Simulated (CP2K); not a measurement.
# CsH: 6 runs along one coordinate

System: CsH (2 atoms in the cell).
Method: Kohn-Sham DFT of a periodic cell, PBEsol, GTH-PBE with UZH-DZVP basis, no spin polarisation (CP2K 2026.2).

The 6 runs differ only in the geometry, by an even scaling of the cell at fixed fractional positions. The structure derives from an entry of the Crystallography Open Database.

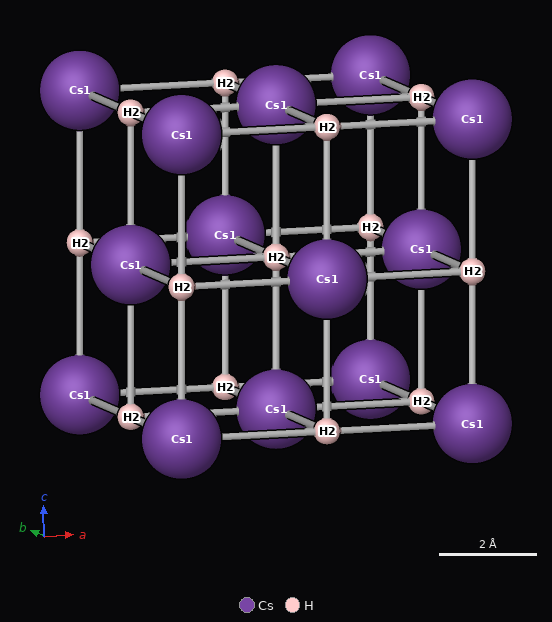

Figure 1. The structure of run 4 (ball-and-stick view of the cell 4 times as large as that of the calculation, set on its symmetry axes, seen slightly off an axis; atoms are numbered from 1 in the order of the input). An atom can appear more than once, as a periodic image.

### Input of run 4
```
&GLOBAL
  PROJECT csh_eos
  RUN_TYPE ENERGY_FORCE
  PRINT_LEVEL LOW
&END GLOBAL
&FORCE_EVAL
  METHOD QS
  STRESS_TENSOR ANALYTICAL
  &DFT
    BASIS_SET_FILE_NAME BASIS_MOLOPT_UZH
    POTENTIAL_FILE_NAME POTENTIAL_UZH
    WFN_RESTART_FILE_NAME previous-RESTART.kp
    &MGRID
      CUTOFF 550
      REL_CUTOFF 60
      NGRIDS 4
    &END MGRID
    &QS
      METHOD GPW
      EPS_DEFAULT 1.0E-9
    &END QS
    &KPOINTS
      SCHEME MONKHORST-PACK 7 7 7
      GAMMA_CENTERED T
      SYMMETRY T
      SYMMETRY_BACKEND SPGLIB
    &END KPOINTS
    &SCF
      SCF_GUESS RESTART
      EPS_SCF 1.0E-6
      MAX_SCF 100
      ADDED_MOS 10
      CHOLESKY OFF
      EPS_EIGVAL 1.0E-7
      &DIAGONALIZATION ON
        ALGORITHM STANDARD
      &END DIAGONALIZATION
      &MIXING ON
        METHOD BROYDEN_MIXING
        ALPHA 0.4
        BETA 1.5
        NBUFFER 8
      &END MIXING
      &SMEAR ON
        METHOD FERMI_DIRAC
        ELECTRONIC_TEMPERATURE 116.05
      &END SMEAR
    &END SCF
    &XC
      &XC_FUNCTIONAL
        &GGA_X_PBE_SOL
        &END GGA_X_PBE_SOL
        &GGA_C_PBE_SOL
        &END GGA_C_PBE_SOL
      &END XC_FUNCTIONAL
    &END XC
    &PRINT
      &KPOINTS ON
      &END KPOINTS
      &MULLIKEN ON
      &END MULLIKEN
      &MO ON
        ENERGIES T
        OCCUPATION_NUMBERS T
        &EACH
          QS_SCF 0
        &END EACH
        ADD_LAST NUMERIC
      &END MO
    &END PRINT
  &END DFT
  &SUBSYS
    &CELL
      A 4.5383714079 0.0000000000 0.0000000000
      B 2.2691857039 3.9303449311 0.0000000000
      C 2.2691857039 1.3101149770 3.7055647376
      PERIODIC XYZ
    &END CELL
    &COORD
      SCALED
      Cs  0.0000000000 0.0000000000 0.0000000000
      H   0.5000000000 0.5000000000 0.5000000000
    &END COORD
    &KIND Cs
      BASIS_SET DZVP-MOLOPT-PBE-GTH-q9
      POTENTIAL GTH-PBE-q9
    &END KIND
    &KIND H
      BASIS_SET DZVP-MOLOPT-PBE-GTH-q1
      POTENTIAL GTH-PBE-q1
    &END KIND
    &PRINT
      &ATOMIC_COORDINATES ON
      &END ATOMIC_COORDINATES
      &CELL ON
      &END CELL
    &END PRINT
  &END SUBSYS
  &PRINT
    &FORCES ON
    &END FORCES
    &STRESS_TENSOR ON
    &END STRESS_TENSOR
  &END PRINT
&END FORCE_EVAL
```

Command:
```bash
OMP_NUM_THREADS=2 cp2k.psmp -i csh_eos.inp -o csh_eos.out
```

Run 3 differs from it as follows:
```diff
-      A 4.5383714079 0.0000000000 0.0000000000
-      B 2.2691857039 3.9303449311 0.0000000000
-      C 2.2691857039 1.3101149770 3.7055647376
+      A 4.4782534497 0.0000000000 0.0000000000
+      B 2.2391267248 3.8782812520 0.0000000000
+      C 2.2391267248 1.2927604173 3.6564786303
```

### Results, with one run withheld

```tsv
run	volume per atom (Å³)	free energy per atom, from the lowest run given (meV)	pressure (GPa)	gap on the mesh (eV)
1	30.457	0.97	0.35	2.39
2	31.105	0.00	0.13	2.41
3	31.753	?	?	?
4	33.049	1.90	−0.42	2.46
5	33.697	3.90	−0.57	2.48
6	34.345	6.48	−0.70	2.49
```

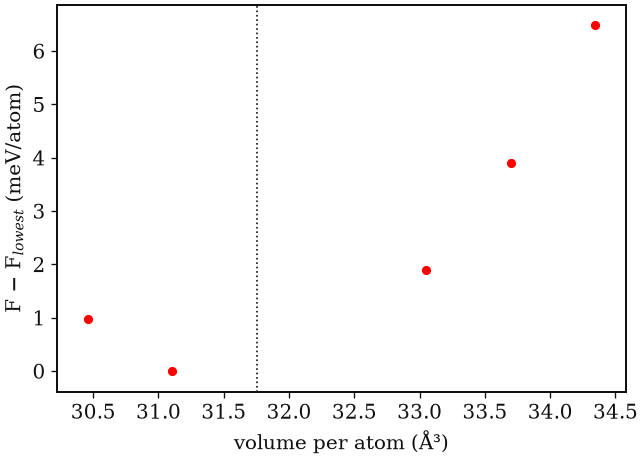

Figure 2. Free energy per atom of the runs given; the dotted line marks run 3.

Estimate the energy of run 3 from the others.

A cubic polynomial in V^(−2/3) (the Birch–Murnaghan form), fitted to the 5 runs given, misses them by under 0.01 meV per atom. With x = V^(−2/3) − 0.09825 Å⁻², it reads F = 0.65471 − 838.48 x + 2.1421e+05 x² − 3.2655e+05 x³ (meV per atom). At run 3 it gives −0.12 meV per atom, and the run itself gives −0.11. The slope of the fit gives a pressure −dF/dV of −0.07 GPa there, and the run prints −0.07 GPa. The fit has its minimum at 31.521 Å³ per atom, where V d²F/dV² gives 9.63 GPa: the bulk modulus at this level, since symmetry fixes the shape and the positions. The gap on the mesh goes, without turning, from 2.39 eV in run 1 to 2.49 eV in run 6; run 3 has 2.43 eV. These are gaps of this functional on this mesh, which can miss the band edges; they aren't the measured gap.

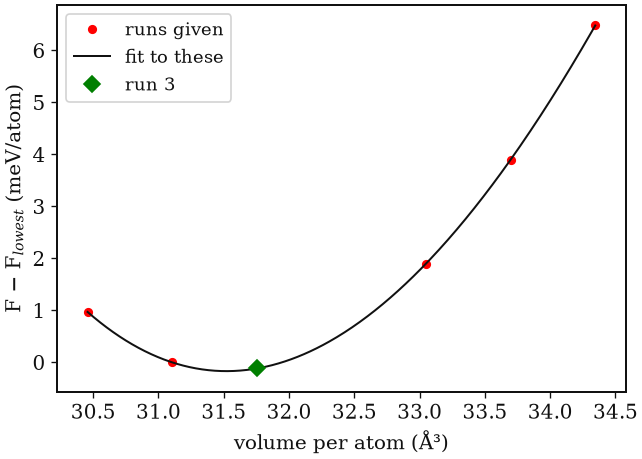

Figure 3. The fit and the withheld run.

### Some lines of the output (run 3)
```
[...]
 MO| Band gap:            0.089256 a.u.          2.428777 eV
 MO| Band gap:            0.119753 a.u.          3.258648 eV
 MO| Band gap:            0.156091 a.u.          4.247465 eV
 MO| Band gap:            0.155167 a.u.          4.222296 eV
 MO| Band gap:            0.155402 a.u.          4.228703 eV
 MO| Band gap:            0.142591 a.u.          3.880094 eV
 MO| Band gap:            0.100490 a.u.          2.734481 eV
 MO| Band gap:            0.129438 a.u.          3.522176 eV
 MO| Band gap:            0.160949 a.u.          4.379639 eV
 MO| Band gap:            0.159304 a.u.          4.334890 eV
 MO| Band gap:            0.160583 a.u.          4.369695 eV
 MO| Band gap:            0.136060 a.u.          3.702367 eV
 MO| Band gap:            0.131189 a.u.          3.569842 eV
 MO| Band gap:            0.147346 a.u.          4.009475 eV
```

Time and hardware: 6 timed runs behind this (PBEsol single point; inputs of 2 atoms) needed 14 to 20 s of wall time each (median 18 s), on 2 threads of Arm Neoverse V1. The hosts were shared, so the times are rough.
